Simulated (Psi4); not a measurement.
# MP2/jun-cc-pVDZ (density fitting, density fitting for correlation, sweep point 2) run of H2O2 (hydrogen peroxide)

What is the vertical singlet–triplet gap of H2O2 (hydrogen peroxide) at MP2/jun-cc-pVDZ (density fitting, density fitting for correlation, sweep point 2)? The job is set up through a Python script.

The results are computed with Psi4 1.11.

**Experimental background.**

Hydrogen peroxide is a twisted chain in which a single O–O bond joins two hydroxyl groups turned out of a common plane. In the gas the O–O bond is 1.4518 ± 0.0006 Å long and the O–H bond 0.962 ± 0.001 Å, with an H–O–O angle of 100.0 ± 0.1° and a dihedral angle of 113.7 ± 0.2° [2]. These are equilibrium parameters, fitted to the rotational constants of HOOH, HOOD and DOOD after coupled-cluster corrections for vibration [2]. They can be compared directly with a computed minimum, though they are not wholly independent of theory.

The measured rotational constants describe the vibrating molecule. For the ground state of HOOH, A, B and C are 301730.35, 26168.41 and 25158.11 MHz, and for DOOD 165084.51, 23328.73 and 22018.50 MHz, all quoted from earlier work [2]. Vibrational averaging places them below the constants of the static equilibrium structure, so a calculation at the minimum should give larger ones.

The two hydroxyl groups can also tunnel through the trans barrier between mirror-image forms, which splits the ground state. In HOOD, studied by submillimetre and far-infrared spectroscopy in a flowing gas of mixed isotopologues at room temperature, the splitting is 173461.54 ± 0.02 MHz [2], or roughly 6 cm⁻¹. The fit includes interaction between the two sublevels and gives each its own constants: A, B and C are 212836.71, 24848.38 and 23397.99 MHz in the lower, and 212665.34, 24812.97 and 23447.92 MHz in the upper, with fit uncertainties below 0.1 MHz [2]. A static calculation has no such splitting; it appears only when the torsional motion is solved on the potential. It also depends strongly on isotope, and in HOOH is roughly twice as large.

The infrared bands belong to H₂O₂ in ices and are doubtful as frequencies of the free molecule. After electron-irradiated water ice had been warmed to 170 K and most of the water had sublimed, the residue showed the asymmetric bend at 1389 cm⁻¹, the symmetric bend at 1454 cm⁻¹ and their combination at 2848 cm⁻¹ [3]. In the crystalline water ice at 12 K the combination band lay at 2851 ± 2 cm⁻¹ and was about 45 cm⁻¹ wide [3]. Hydrogen bonding stiffens the bends, the asymmetric one most, and so puts them well above their gas-phase positions. H₂¹⁸O₂, formed at 10 K in an ice grown from acetylene, ¹⁸O₂ and hydrogen atoms, absorbed at 832 and 1384 cm⁻¹ in reflection–absorption spectra [1]; the lower band is probably the O–O stretch.

Sources

[1] "Formation of complex molecules in translucent clouds: Acetaldehyde, vinyl alcohol, ketene, and ethanol via nonenergetic processing of C2H2 ice" (2020, arXiv:2002.06971)
[2] "Accidental Interaction in the Torsional Spectrum of Singly Deuterated Hydrogen Peroxide HOOD" (2021, arXiv:2105.09186)
[3] "Formation of Hydrogen, Oxygen, and Hydrogen Peroxide in Electron Irradiated Crystalline Water Ice" (2005, arXiv:astro-ph/0511548)

The runs below aren't set against these values.

### Step 1. The structure to begin with

The species is H2O2 (4 atoms), typed as a singlet with charge 0. As SMILES, `OO`. Geometry: relaxed at PBE0-D4/def2-TZVP.

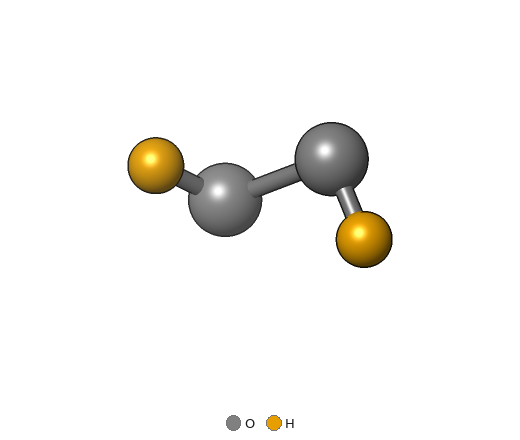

Viewed from a chosen angle; oxygen grey, hydrogen amber.

### Step 2. The energy at MP2/jun-cc-pVDZ (density fitting, density fitting for correlation, sweep point 2)

h2o2.py

```python
import psi4

psi4.set_memory('1600 MB')
psi4.set_num_threads(1)
psi4.core.set_output_file('psi4.out', False)

mol = psi4.geometry("""
0 1
O     -0.486800    -0.581100     0.030600
O      0.048300     0.728400     0.206900
H      0.186400    -1.117000     0.467400
H      0.252100     0.969800    -0.704900
symmetry c1
""")

psi4.set_options({
    'reference': 'rhf',
    'puream': True,
    'scf_type': 'df',
    'num_frozen_docc': 2,
})

e_tot = psi4.energy('mp2/jun-cc-pVDZ', molecule=mol)
print(f'total energy {e_tot:.8f} hartree = {e_tot * 27.211386:.5f} eV')
```

Command:

```bash
$ python h2o2.py
```

psi4.out:

```text
=> Loading Basis Set <=

    Name: JUN-CC-PVDZ
    Role: ORBITAL
    Keyword: BASIS

         ---------------------------------------------------------
                                   SCF
                              RHF Reference
                        1 Threads,   1525 MiB Core
         ---------------------------------------------------------

  ==> Geometry <==

    Molecular point group: c1
    Full point group: C1

    Geometry (in Angstrom), charge = 0, multiplicity = 1:

       Center              X                  Y                   Z               Mass
    ------------   -----------------  -----------------  -----------------  -----------------
         O           -0.293541768720    -0.646021863298    -0.074072360157    15.994914619570
         O            0.241558231280     0.663478136702     0.102227639843    15.994914619570
         H            0.379658231280    -1.181921863298     0.362727639843     1.007825032230
         H            0.445358231280     0.904878136702    -0.809572360157     1.007825032230

  Running in c1 symmetry.

  Rotational constants: A =     10.20079  B =      0.91052  C =      0.88068 [cm^-1]
  Rotational constants: A = 305812.07922  B =  27296.64642  C =  26402.17796 [MHz]
  Nuclear repulsion =   37.283118773714371

[... 81 lines left out ...]
   @DF-RHF iter   1:  -150.74640606935245   -6.97247e-01   6.96645e-03 ADIIS/DIIS
[... 2 lines left out ...]
   @DF-RHF iter   4:  -150.79512075028134   -4.65506e-04   1.57964e-04 ADIIS/DIIS
[... 2 lines left out ...]
   @DF-RHF iter   7:  -150.79516408187541   -2.36643e-07   3.02439e-06 DIIS
[... 2 lines left out ...]
   @DF-RHF iter  10:  -150.79516413644825   -2.66198e-10   3.73345e-08 DIIS
[... 2 lines left out ...]
  Energy and wave function converged.
[... 31 lines left out ...]
    Nuclear Repulsion Energy =             37.2831187737143708
[... 2 lines left out ...]
    Total Energy =                       -150.7951641364522857
[... 16 lines left out ...]
 Dipole Z            :          0.0563615           -0.4187680           -0.3624065
[... 21 lines left out ...]
	 --------------------------------------------------------

   => Auxiliary Basis Set <=

  Basis Set: (JUN-CC-PVDZ AUX)
    Blend: JUN-CC-PVDZ-RI
    Number of shells: 54
    Number of basis functions: 158
    Number of Cartesian functions: 182
    Spherical Harmonics?: true
    Max angular momentum: 3

	 --------------------------------------------------------
	                 NBF =    46, NAUX =   158
	 --------------------------------------------------------
	   CLASS    FOCC     OCC    AOCC    AVIR     VIR    FVIR
	   PAIRS       2       9       7      37      37       0
	 --------------------------------------------------------

	-----------------------------------------------------------
	 ==================> DF-MP2 Energies <====================
	-----------------------------------------------------------
	 Reference Energy          =    -150.7951641364522857 [Eh]
	 Singles Energy            =      -0.0000000000000000 [Eh]
	 Same-Spin Energy          =      -0.1012118433338223 [Eh]
	 Opposite-Spin Energy      =      -0.2922685077358747 [Eh]
	 Correlation Energy        =      -0.3934803510696970 [Eh]
	 Total Energy              =    -151.1886444875219695 [Eh]
	-----------------------------------------------------------
	 ================> DF-SCS-MP2 Energies <==================
	-----------------------------------------------------------
	 SCS Same-Spin Scale       =       0.3333333333333333 [-]
	 SCS Opposite-Spin Scale   =       1.2000000000000000 [-]
	 SCS Same-Spin Energy      =      -0.0337372811112741 [Eh]
	 SCS Opposite-Spin Energy  =      -0.3507222092830496 [Eh]
	 SCS Correlation Energy    =      -0.3844594903943238 [Eh]
	 SCS Total Energy          =    -151.1796236268466203 [Eh]
	-----------------------------------------------------------

	total time  =          0 seconds =       0.00 minutes
```

Standard output:

```text
total energy -151.18864449 hartree = -4114.05256 eV
```

Wall time 1.8 s (1 thread of AMD EPYC 7R43 (Zen 3), shared host); peak memory 0.19 GiB.

### Step 3. The triplet at the same level

run.py

```python
import psi4

psi4.set_memory('1600 MB')
psi4.set_num_threads(1)
psi4.core.set_output_file('run.log', False)

m = psi4.geometry("""
0 3
O     -0.486800    -0.581100     0.030600
O      0.048300     0.728400     0.206900
H      0.186400    -1.117000     0.467400
H      0.252100     0.969800    -0.704900
symmetry c1
""")

psi4.set_options({
    'basis': 'jun-cc-pVDZ',
    'reference': 'uhf',
    'puream': True,
    'scf_type': 'df',
    'num_frozen_docc': 2,
    'maxiter': 150,
})

energy_value = psi4.energy('mp2', molecule=m)
print(f'mp2 energy: {energy_value:.10f} Eh')
```

Command:

```bash
$ python run.py
```

run.log (excerpt; [...] marks lines left out):

```text
[...]
  Running in c1 symmetry.
[...]
  Nuclear repulsion =   37.283118773714371
[...]
   @DF-UHF iter   4:  -150.60658756159060   -2.59077e-03   4.18608e-04 DIIS/ADIIS
[...]
   @DF-UHF iter  20:  -150.60750858396787   -2.92744e-12   1.23342e-08 DIIS
[...]
   @S^2 Expected:                2.000000000E+00
[...]
```

The script printed:

```text
mp2 energy: -150.9856607145 Eh
```

Wall time 2.2 s (1 thread of AMD EPYC 7R43 (Zen 3), shared host); peak memory 0.19 GiB.

### Step 4. Summary of results

Level: MP2/jun-cc-pVDZ (density fitting, density fitting for correlation, sweep point 2), 2 core orbitals frozen.

| quantity | value |
| --- | --- |
| singlet: total energy | -151.18864 Eh |
| singlet: HOMO energy (Hartree–Fock orbitals) | -13.22 eV |
| singlet: LUMO energy (Hartree–Fock orbitals) | 3.04 eV |
| singlet: HOMO–LUMO gap (Hartree–Fock orbitals) | 16.26 eV |
| singlet: correlation energy (2 core orbitals frozen) | -393.5 mEh |
| triplet: total energy | -150.98566 Eh |
| triplet: HOMO energy (Hartree–Fock orbitals) (highest over α and β) | -8.57 eV |
| triplet: LUMO energy (Hartree–Fock orbitals) (lowest over α and β) | 0.84 eV |
| triplet: correlation energy (2 core orbitals frozen) | -378.2 mEh |
| triplet: ⟨S²⟩ | 2.053 |
| vertical energy of the triplet above the singlet | 5.523 eV |

What this shows: At this shape the triplet lies 5.52 eV (127 kcal/mol) above the singlet.
